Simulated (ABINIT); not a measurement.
# LiHF2 (C2/m): one start, several treatments of the self-energy, part 3 of 3

How much does the gap of LiHF2 (C2/m) depend on the approximation to the self-energy?

ABINIT 10.8.3.22 (patched build); PBEsol and many-body steps on it, plane waves. Known limits of the many-body steps: not at the basis limit; coarse k mesh.

So far. Step 10 (One-shot Hartree-Fock): Against G0W0 in ABINIT (4×4×2 mesh, 33 bands, screening to 122.5 eV, Godby-Needs plasmon pole), the gap moves by +7.859 eV. Step 12 (G0W0, contour deformation): Against G0W0 in ABINIT (4×4×2 mesh, 33 bands, screening to 122.5 eV, Godby-Needs plasmon pole), the gap moves by −0.009 eV.

### 13. Screening, 4×4×2 mesh, 33 bands, screening to 122.5 eV

This step: RPA screening on PBEsol, plane waves, norm-conserving pseudopotentials.

File run.abi:

```
acell 3*1.0 Angstrom
rprim 
  2.547496000000 -1.534899000000 0.000000000000
  2.547496000000 1.534899000000 0.000000000000
  -2.526944000000 -0.000000000000 4.201520000000
ntypat 3
znucl 3 1 9
natom 4
typat 1 2 3 3
xred 
  0.000000000000 0.000000000000 0.000000000000
  0.000000000000 0.000000000000 0.500000000000
  0.209803000000 0.209803000000 0.750702000000
  0.790197000000 0.790197000000 0.249298000000
pp_dirpath "pseudos"
pseudos "Li.upf, H.upf, F.upf"
ecut 36
ngkpt 4 4 2
nshiftk 1
shiftk 0 0 0
kptopt 1
chksymbreak 0
istwfk *1
occopt 1
irdwfk 1
optdriver 3
nband 33
ecuteps 4.5
inclvkb 2
awtr 1
symchi 1
gwcalctyp 1
nfreqre 0
nfreqim 16
indata_prefix "in"
outdata_prefix "out"
tmpdata_prefix "tmp"
```

Started as:

```sh
$ abinit run.abi > log
```

Numbers of over 12 decimals in the logs are rounded to 6 here.

Log:

```text
.Version 10.8.3.22 of ABINIT. v10.8.2 released Aug 2026.

 Symmetries : space group C2/m (# 12); Bravais mC (1-face-center monocl.)
[... echo of the input left out ...]
== DATASET  1 ==================================================================
-   mpi_nproc: 1, omp_nthreads: -1 (-1 if OMP is not activated)

--- !DatasetInfo
iteration_state: {dtset: 1, }
dimensions: {natom: 4, nkpt: 14, mband: 33, nsppol: 1, nspinor: 1, nspden: 1, mpw: 2327, }
cutoff_energies: {ecut:  36.0, pawecutdg:  -1.0, }
[...]
No. of calculated frequencies >  15, stop printing
 For q-point:  0.000010 0.000020 0.000030
  dielectric constant =   2.0545
  dielectric constant without local fields =   2.1514

  Average fulfillment of the sum rule on Im[epsilon] for q-point    1 :     33.03  [%]
[... wings left out ...]
  q-point number  2        q = ( 0.250000, 0.000000, 0.000000) [r.l.u.]
--------------------------------------------------------------------------------
[... chi0 elements left out ...]
  [... further frequencies ...]

 No. of calculated frequencies >  15, stop printing
  Average fulfillment of the sum rule on Im[epsilon] for q-point    2 :     46.47  [%]

 [... 12 further q-points ...]
```

Elapsed: 20 s, on 1 MPI rank of Arm Neoverse V2, shared host; peak memory 0.18 GiB.

This step gave:

| Item | Value |
| --- | --- |
| ε∞ with local fields, on this mesh, along the program's q direction | 2.054 |
| the same without local fields | 2.151 |
| plasma frequency | 27.48 eV |
| plane waves in the screening matrix | 105 |

### 14. G0W0, analytic continuation

This step: G0W0 on PBEsol, plane waves, norm-conserving pseudopotentials.

run.abi: that of step 13 with these lines changed.

```diff
@@ -25,11 +25,18 @@
 irdwfk 1
-optdriver 3
+optdriver 4
 nband 33
+gwcalctyp 1
+ecutsigx 36
+symsigma 1
+nkptgw 2
+kptgw 
+  0.0000000000 0.0000000000 0.5000000000
+  0.0000000000 0.0000000000 0.0000000000
+bdgw 
+  8 11
+  8 11
 ecuteps 4.5
-inclvkb 2
-awtr 1
-symchi 1
-gwcalctyp 1
-nfreqre 0
-nfreqim 16
+irdscr 1
+nomegasi 12
+omegasimax 25 eV
 indata_prefix "in"
```

Started as:

```sh
$ abinit run.abi > log
```

Log:

```text
.Version 10.8.3.22 of ABINIT. v10.8.2 released Aug 2026.

 Symmetries : space group C2/m (# 12); Bravais mC (1-face-center monocl.)
[... echo of the input left out ...]
== DATASET  1 ==================================================================
-   mpi_nproc: 1, omp_nthreads: -1 (-1 if OMP is not activated)

--- !DatasetInfo
iteration_state: {dtset: 1, }
dimensions: {natom: 4, nkpt: 14, mband: 33, nsppol: 1, nspinor: 1, nspden: 1, mpw: 2327, }
cutoff_energies: {ecut:  36.0, pawecutdg:  -1.0, }
[...]
Band     E0 <VxcDFT>   SigX SigC(E0)      Z dSigC/dE  Sig(E)    E-E0       E
[...]
11   8.543  -8.563  -3.435  -2.789   0.900  -0.111  -6.475   2.088  10.631
       11   0.000   0.000   0.000  -0.005  -0.001  -0.002  -0.009  -0.009  -0.009

== END DATASET(S) ==============================================================
================================================================================

 -outvars: echo values of variables after computation  --------
           etotal      0.0000000000E+00
            nband          33
             nkpt          14
          spgroup          12
 [... the other variables as echoed above ...]

 Calculation completed.
```

Wall time 4.3 s (1 MPI rank); peak memory 0.22 GiB.

This step gave:

- G0W0 gap on the points computed: 12.55 eV
- starting gap on the mesh: 8.408 eV
- k of the valence top: 0, 0, 0
- k of the conduction bottom: 0, 0, 0
- least direct G0W0 gap on the computed points: 12.55 eV

Against G0W0 in ABINIT (4×4×2 mesh, 33 bands, screening to 122.5 eV, Godby-Needs plasmon pole), the gap moves by −0.040 eV.

### 15. The runs together

Times are wall times on 1 MPI rank of Arm Neoverse V2, shared host, good to a factor of about two. A run's time includes the screening step that it read.

| run | mesh | bands | screening cutoff (eV) | DFT gap (eV) | gap on the mesh (eV) | direct (eV) | ε∞ used | time |
| --- | --- | --- | --- | --- | --- | --- | --- | --- |
| G0W0, Godby-Needs plasmon pole | 4×4×2 | 33 | 122.5 | 8.408 | 12.587 | 12.587 | 2.05 | 16 s |
| G0W0, Hybertsen-Louie plasmon pole | 4×4×2 | 33 | 122.5 | 8.408 | 13.047 | 13.047 | 2.05 | 15 s |
| G0W0, von der Linden-Horsch plasmon pole | 4×4×2 | 33 | 122.5 | 8.408 | 12.744 | 12.744 | 2.05 | 15 s |
| G0W0, Engel-Farid plasmon pole | 4×4×2 | 33 | 122.5 | 8.408 | 12.576 | 12.576 | 2.05 | 15 s |
| one-shot SEX | 4×4×2 | 33 | 122.5 | 8.408 | 10.341 | 10.341 | 2.05 | 14 s |
| one-shot COHSEX | 4×4×2 | 33 | 122.5 | 8.408 | 14.057 | 14.057 | 2.05 | 14 s |
| one-shot Hartree-Fock | 4×4×2 | - | - | 8.408 | 20.446 | 20.446 | - | 1.9 s |
| G0W0, contour deformation | 4×4×2 | 33 | 122.5 | 8.408 | 12.578 | 12.578 | 2.06 | 17 s |
| G0W0, analytic continuation | 4×4×2 | 33 | 122.5 | 8.408 | 12.547 | 12.547 | 2.05 | 24 s |

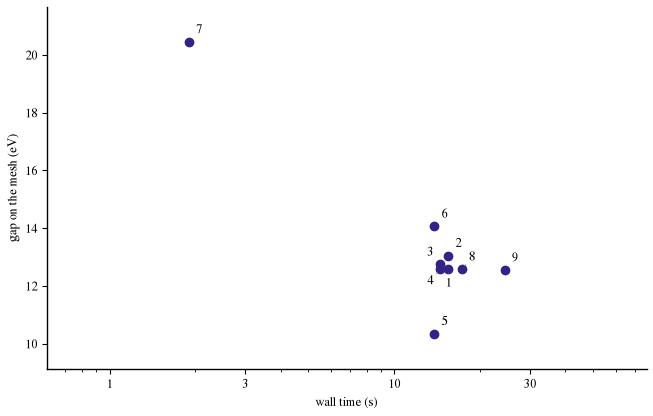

Result against wall time. Points are numbered: 1 G0W0, Godby-Needs plasmon ; 2 G0W0, Hybertsen-Louie plas; 3 G0W0, von der Linden-Horsc; 4 G0W0, Engel-Farid plasmon ; 5 one-shot SEX; 6 one-shot COHSEX; 7 one-shot Hartree-Fock; 8 G0W0, contour deformation; 9 G0W0, analytic continuatio.

### 16. What came out

```
G0W0, Godby-Needs plasmon pole           : 12.587 eV
G0W0, Hybertsen-Louie plasmon pole       : 13.047 eV
G0W0, von der Linden-Horsch plasmon pole : 12.744 eV
G0W0, Engel-Farid plasmon pole           : 12.576 eV
one-shot SEX                             : 10.341 eV
one-shot COHSEX                          : 14.057 eV
one-shot Hartree-Fock                    : 20.446 eV
G0W0, contour deformation                : 12.578 eV
G0W0, analytic continuation              : 12.547 eV
known limits                             : not at the basis limit; coarse k mesh
```

**Reading.** G0W0, Hybertsen-Louie plasmon pole: +0.460 eV against G0W0, Godby-Needs plasmon pole. G0W0, von der Linden-Horsch plasmon pole: +0.157 eV against G0W0, Godby-Needs plasmon pole. G0W0, Engel-Farid plasmon pole: −0.011 eV against G0W0, Godby-Needs plasmon pole. One-shot SEX: −2.246 eV against G0W0, Godby-Needs plasmon pole. One-shot COHSEX: +1.470 eV against G0W0, Godby-Needs plasmon pole. One-shot Hartree-Fock: +7.859 eV against G0W0, Godby-Needs plasmon pole. G0W0, contour deformation: −0.009 eV against G0W0, Godby-Needs plasmon pole. G0W0, analytic continuation: −0.040 eV against G0W0, Godby-Needs plasmon pole. Bare exchange alone opens the gap to 20.45 eV; against G0W0, correlation takes back 7.86 eV. Static COHSEX lies above G0W0: it lacks the factor Z and overstates the Coulomb hole of the filled states. Bands and cutoff are finite, so the gap is not at the basis limit. The miss can reach some tenths of an eV and take either sign; the mesh is an error of its own. In the G0W0 runs levels were corrected at 2 k points alone, so a gap called «on the mesh» is the least over those, and an edge elsewhere would be missed. The 4×4×2 mesh is coarse for this cell, which bears on the long-range parts of exchange and screening.

[Paths, hosts, dates, memory and timing lines, banners, echoed tables and standing remarks are left out of the program output.]

[Logs are printed without paths, hosts, clocks, repeated set-up lines and the standing remarks that a program may print on its own settings, such as how far it seeks lower states.]

[Runs of the session that timed out or met a known fault of the program may be left out.]

[Hosts, paths, dates, database ids (printed as entryN), source tags and the programs' standing remarks are cut or masked in the printed files.]

[G0W0 gaps are taken among the corrected bands and points alone; a level outside them can change the order at an edge.]

[Where the unnamed code stands beside ABINIT at settings called matched, ABINIT's density can come from a denser mesh and the files from another edition; pairs whose starting gaps differed by over 0.03 eV were left out, so agreement reads better than it is.]
